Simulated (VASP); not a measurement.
**Single-point calculation, with input and output: Al**

- system: Al (4 atoms in the cell)
- method: Kohn-Sham DFT of a periodic cell, LDA, VASP PAW LDA potentials, recommended, no spin polarisation (VASP 6.6.1)

The structure derives from an entry of the Crystallography Open Database. It belongs to a series of runs on one base structure; here: grid = ENCUT=600 dk=0.35 cell=2x2x1 ISMEAR=1 SIGMA=0.1 LREAL=Auto EDIFF=1e-06.

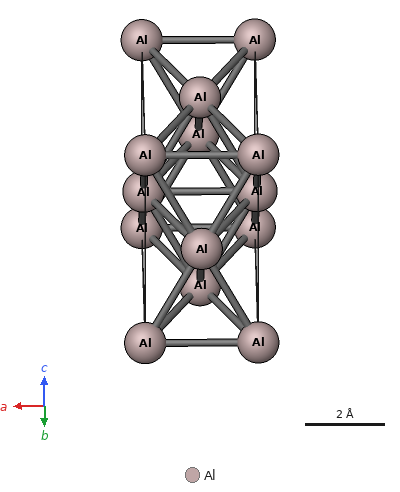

Fig. 1: The input geometry (ball-and-stick view of the reduced cell, seen at an oblique angle). Near neighbours in the crystal (not all of them lie inside the picture): Al has 12 Al at 2.86 Å.

**INCAR**
```
PREC     = Accurate       # precision mode
ENCUT    = 600            # plane-wave cutoff, eV
EDIFF    = 1E-6           # SCF threshold, eV
ISMEAR   = 1              # smearing method
SIGMA    = 0.1            # smearing width, eV
LREAL    = Auto         
LASPH    = T              # aspherical terms in the spheres
NELM     = 120            # most SCF steps
ALGO     = Fast           # electronic algorithm
ISIF     = 2              # what is computed and relaxed
LWAVE    = F              # write WAVECAR
LCHARG   = F              # write CHGCAR
GGA      = CA             # functional
NBANDS   = 14             # bands
```

**KPOINTS**
```
Automatic mesh
0
Gamma
  8 8 8
```

**POSCAR**
```
Al
1.0
    0.0000000000      4.0496100000      4.0496100000
    4.0496100000      0.0000000000      4.0496100000
    2.0248050000      2.0248050000      0.0000000000
Al
4
Direct
    0.0000000000      0.0000000000      0.0000000000
    0.0000000000      0.5000000000      0.0000000000
    0.5000000000      0.0000000000      0.0000000000
    0.5000000000      0.5000000000      0.0000000000
```

Hardware: 1 thread of Intel Xeon (Emerald Rapids), 360 GiB of memory available, shared host.

Run as:
```bash
cat potpaw_LDA.64/Al/POTCAR > POTCAR
mpirun -np 1 vasp_std > vasp.out
```

**OSZICAR**
```
N       E                     dE             d eps       ncg     rms          rms(c)
DAV:   1     0.661468443228E+01    0.66147E+01   -0.45944E+03  2940   0.746E+02
DAV:   2    -0.161420341760E+02   -0.22757E+02   -0.21322E+02  3800   0.971E+01
DAV:   3    -0.168555113397E+02   -0.71348E+00   -0.70861E+00  3876   0.136E+01
DAV:   4    -0.168596563024E+02   -0.41450E-02   -0.41445E-02  3416   0.134E+00
DAV:   5    -0.168596862809E+02   -0.29978E-04   -0.29978E-04  3830   0.114E-01    0.269E+00
RMM:   6    -0.167895299905E+02    0.70156E-01   -0.89380E-03  2944   0.465E-01    0.155E+00
RMM:   7    -0.167443486843E+02    0.45181E-01   -0.22270E-02  3075   0.726E-01    0.233E-01
RMM:   8    -0.167442160734E+02    0.13261E-03   -0.10137E-03  3147   0.199E-01    0.571E-02
RMM:   9    -0.167442304285E+02   -0.14355E-04   -0.14050E-04  3258   0.907E-02    0.227E-02
RMM:  10    -0.167442312771E+02   -0.84863E-06   -0.20973E-05  3303   0.296E-02    0.330E-02
RMM:  11    -0.167442308885E+02    0.38862E-06   -0.30536E-06  3187   0.129E-02
   1 F= -.16744231E+02 E0= -.16744731E+02  d E =0.149920E-02
```

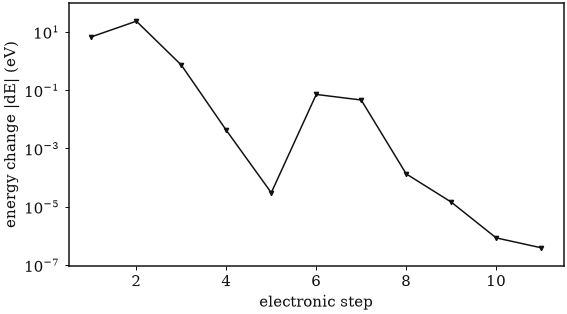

Fig. 2: Convergence of the self-consistent field: energy change |dE| against the electronic step. It takes 11 electronic steps. The density is held fixed in the first few steps, and dE rises again when its update begins.

**Parts of OUTCAR**
```
PREC = Accurate
   ENCUT = 600
   EDIFF = 1E-6
   ISMEAR = 1
   LREAL = Auto
   LASPH = T
   NELM = 120
   ISIF = 2
   GGA = CA

 Found    105 irreducible k-points:

 Following reciprocal coordinates:
            Coordinates               Weight
  0.000000  0.000000  0.000000      1.000000
  0.125000  0.000000  0.000000      4.000000
  0.250000  0.000000  0.000000      4.000000
  0.375000  0.000000  0.000000      4.000000
  0.500000  0.000000  0.000000      2.000000
  0.125000  0.125000  0.000000      2.000000
   k-points           NKPTS =    105   k-points in BZ     NKDIM =    105   number of bands    NBANDS=     14
   number of dos      NEDOS =    301   number of ions     NIONS =      4
   total plane-waves  NPLWV =  55296
   dimension x,y,z NGX =    48 NGY =   48 NGZ =   24
   dimension x,y,z NGXF=    96 NGYF=   96 NGZF=   48
   ions per type =               4
   NGX,Y,Z   is equivalent  to a cutoff of  13.93, 13.93, 13.93 a.u.
   NGXF,Y,Z  is equivalent  to a cutoff of  27.87, 27.87, 27.87 a.u.
 SYSTEM =  unknown system
   PREC   = accura    normal or accurate (medium, high low for compatibility)
   ISTART =      0    job   : 0-new  1-cont  2-samecut
   ICHARG =      2    charge: 1-file 2-atom 10-const
   ISPIN  =      1    spin polarized calculation?
   LNONCOLLINEAR =      F non collinear calculations
   LSORBIT =      F    spin-orbit coupling
   LASPH  =      T    aspherical Exc in radial PAW
   ENCUT  =  600.0 eV  44.10 Ry    6.64 a.u.  11.44 11.44  5.72*2*pi/ulx,y,z
   NELM   =    120;   NELMIN=  2; NELMDL= -5     # of ELM steps
   EDIFF  = 0.1E-05   stopping-criterion for ELM
   LREAL  =      T    real-space projection
   EDIFFG = 0.1E-04   stopping-criterion for IOM
   NSW    =      0    number of steps for IOM
   IBRION =     -1    ionic relax: 0-MD 1-quasi-New 2-CG
   NFREE  =      0    steps in history (QN), initial steepest desc. (CG)
   ISIF   =      2    stress and relaxation
   ISYM   =      2    0-nonsym 1-usesym 2-fastsym
   POTIM  = 0.5000    time-step for ionic-motion
   TEBEG  =    0.0;   TEEND  =   0.0 temperature during run
   PSTRESS=    0.0 pullay stress
   NELECT =      12.0000    total number of electrons
   NUPDOWN=      -1.0000    fix difference up-down
   EMIN   =  10.00;   EMAX   =-10.00  energy-range for DOS
   EFERMI =   0.00;   METHOD = LEGACY
   ISMEAR =     1;   SIGMA  =   0.10  broadening in eV -4-tet -1-fermi 0-gaus
   EFERMI_NEDOS =   21; number of points for ismear=-14 and -15
   IALGO  =     68    algorithm
   IMIX   =      4    mixing-type and parameters
     AMIX     =   0.40;   BMIX     =  1.00
     AMIX_MAG =   1.60;   BMIX_MAG =  1.00
  volume/ion in A,a.u.               =      16.60       112.04
  Fermi-wavevector in a.u.,A,eV,Ry     =   0.925526  1.748991 11.654733  0.856599
  Thomas-Fermi vector in A             =   2.051390
   LORBIT       =      0    0 simple, 1 ext, 2 COOP (PROOUT), +10 PAW based schemes
   GGA     = CA    functional components
   LHFCALC =     F    Hartree Fock is set to
   AEXX    =    0.0000 exact exchange contribution
   IVDW    =     0    specifies the selected vdW correction
   LEPSILON=     F    determine dielectric tensor
   LRPA    =     F    only Hartree local field effects (RPA)
 non-spin polarized calculation
 RMM-DIIS sequential band-by-band and
 Methfessel and Paxton  Order N= 1 SIGMA  =   0.10
  energy-cutoff  :      600.00
  volume of cell :       66.41
 maximum number of plane-waves:      2248
 NGX is ok and might be reduce to    48
   NGX = 23   NGY = 23   NGZ = 11

 number of electron      12.0000000 magnetization

 Free energy of the ion-electron system (eV)
  ---------------------------------------------------
  ext. energy  EPLUGINS =         0.00000000
  ---------------------------------------------------
  free energy    TOTEN  =       -16.74423089 eV

  energy without entropy =      -16.74573009  energy(sigma->0) =      -16.74473062

 E-fermi :   7.7767     XC(G=0): -10.3209     alpha+bet :-14.7099

 val. band max:        7.7387495755   @ k =  -0.2500   0.1250   0.2500
 cond. band min:       7.8350460129   @ k =   0.1250   0.1250   0.0000
 fundamental gap:      0.0962964374
 Fermi energy:         7.7767400597

 k-point     1 :       0.0000    0.0000    0.0000
  band No.  band energies     occupation
      1      -3.3309      2.00000
      2       3.2037      2.00000
      3       3.2037      2.00000
      4       3.3391      2.00000
      5       3.3391      2.00000
      6       4.8448      2.00000
      7       6.1126      2.00000
      8      13.0255      0.00000
      9      13.2313      0.00000
     10      13.2316      0.00000
     11      16.6250      0.00000
     12      18.8959      0.00000
     13      18.8989      0.00000
     14      18.9126      0.00000

 k-point     2 :       0.1250    0.0000    0.0000
  band No.  band energies     occupation
      1      -3.2254      2.00000
      2       1.7486      2.00000
      3       2.8285      2.00000
      4       3.9134      2.00000
      5       4.3295      2.00000
      6       4.9792      2.00000
      7       6.8213      2.00000
      8      11.5428      0.00000
      9      13.3210      0.00000
     10      14.2972      0.00000
     11      17.3079      0.00000
     12      17.3114      0.00000
     13      17.6510      0.00000
     14      18.5924      0.00000

 k-point     3 :       0.2500    0.0000    0.0000
  band No.  band energies     occupation
      1      -2.9093      2.00000
      2       0.4184      2.00000
      3       2.5928      2.00000
      4       3.6322      2.00000
      5       4.7451      2.00000
      6       6.8637      2.00000
      7       8.0926     -0.00007
      8       9.9169      0.00000
      9      13.5904      0.00000
     10      14.9962      0.00000
     11      15.2396      0.00000
     12      15.9692      0.00000
     13      16.4760      0.00000
     14      18.2789      0.00000

 k-point     4 :       0.3750    0.0000    0.0000
  band No.  band energies     occupation
      1      -2.3842      2.00000
      2      -0.7168      2.00000
      3       2.5572      2.00000
      4       3.0833      2.00000
      5       5.7692      2.00000
      6       8.3458     -0.00000
      7       8.9197     -0.00000
      8       9.6459     -0.00000
      9      13.2198      0.00000
     10      13.4974      0.00000
     11      14.0399      0.00000
     12      15.4821      0.00000
     13      15.6340      0.00000
     14      17.2761      0.00000

 k-point     5 :       0.5000    0.0000    0.0000
  band No.  band energies     occupation
      1      -1.6523      2.00000
      2      -1.6523      2.00000
      3       2.7218      2.00000
      4       2.7218      2.00000
      5       6.9769      2.00000
      6       6.9769      2.00000
      7      11.1366      0.00000
      8      11.1366      0.00000
      9      11.3412      0.00000
     10      11.3412      0.00000
     11      14.6702      0.00000
     12      14.6702      0.00000
     13      16.3847      0.00000
     14      16.3847      0.00000

 k-point     6 :       0.1250    0.1250    0.0000
  band No.  band energies     occupation
      1      -3.1902      2.00000
      2       2.3240      2.00000
      3       2.3240      2.00000
      4       3.3654      2.00000
      5       4.4793      2.00000
      6       4.4793      2.00000
      7       7.8350      0.17546
      8      13.1642      0.00000
      9      13.3504      0.00000
     10      13.3507      0.00000
     11      16.7525      0.00000
     12      16.8449      0.00000
     13      16.8449      0.00000
     14      18.1591      0.00000

 [... further k-points ...]

------------------------ aborting loop because EDIFF is reached ----------------------------------------

  FORCE on cell =-STRESS in cart. coord.  units (eV):
  Direction    XX          YY          ZZ          XY          YZ          ZX
  --------------------------------------------------------------------------------------
  -------------------------------------------------------------------------------------
  Total       -1.4963926     -1.4963926     -1.6680106      0.5562258      0.0000000      0.0000000
  in kB      -36.1007768    -36.1007768    -40.2410960     13.4190597      0.0000000      0.0000000
  external PRESSURE =     -37.4808832 kB  Pullay stress =       0.0000000 kB

 VOLUME and BASIS-vectors are now :
 -----------------------------------------------------------------------------
  energy-cutoff  :      600.00
  volume of cell :       66.41
      direct lattice vectors                 reciprocal lattice vectors
     0.000000000  4.049610000  4.049610000    -0.123468680  0.123468680  0.123468680
     4.049610000  0.000000000  4.049610000     0.123468680 -0.123468680  0.123468680
     2.024805000  2.024805000  0.000000000     0.246937359  0.246937359 -0.246937359

 POSITION                                       TOTAL-FORCE (eV/Angst)
 -----------------------------------------------------------------------------------
      0.00000      0.00000      0.00000         0.000000     -0.000000      0.000000
      2.02481      0.00000      2.02481        -0.000000     -0.000000     -0.000000
      0.00000      2.02481      2.02481        -0.000000      0.000000     -0.000000
      2.02481      2.02481      4.04961         0.000000      0.000000      0.000000
 -----------------------------------------------------------------------------------
    total drift:                               -0.000000     -0.000000     -0.000000

  FREE ENERGIE OF THE ION-ELECTRON SYSTEM (eV)
  ---------------------------------------------------
  free  energy   TOTEN  =       -16.7442308885 eV

  energy  without entropy=      -16.7457300869  energy(sigma->0) =      -16.74473062
```

**CONTCAR**
```
Al
   1.00000000000000
     0.0000000000000000    4.0496100000000004    4.0496100000000004
     4.0496100000000004    0.0000000000000000    4.0496100000000004
     2.0248050000000002    2.0248050000000002    0.0000000000000000
  Al
     4
Direct
     0.0000000000000000    0.0000000000000000    0.0000000000000000
     0.0000000000000000    0.5000000000000000    0.0000000000000000
     0.5000000000000000    0.0000000000000000    0.0000000000000000
     0.5000000000000000    0.5000000000000000    0.0000000000000000

  0.00000000E+00  0.00000000E+00  0.00000000E+00
  0.00000000E+00  0.00000000E+00  0.00000000E+00
  0.00000000E+00  0.00000000E+00  0.00000000E+00
  0.00000000E+00  0.00000000E+00  0.00000000E+00
```

**Summary**

| quantity | value |
| --- | --- |
| outcome | converged |
| space group (tolerance 0.01 Å) | Fm-3m (225) |
| electrons treated | 12 |
| free energy | −16.7442 eV |
| Fermi energy | 7.777 eV |
| gap on the k-point mesh | none (metallic) |
| pressure | −3.75 GPa |
| largest force (length of the vector) | under 0.001 eV/Å |
| wall time | 66 s |
| peak memory | 0.22 GiB |

Settings chosen away from the usual ones: grid = ENCUT=600 dk=0.35 cell=2x2x1 ISMEAR=1 SIGMA=0.1 LREAL=Auto EDIFF=1e-06. The settings depart from the standard set-up of this series, which can bear on the numbers.
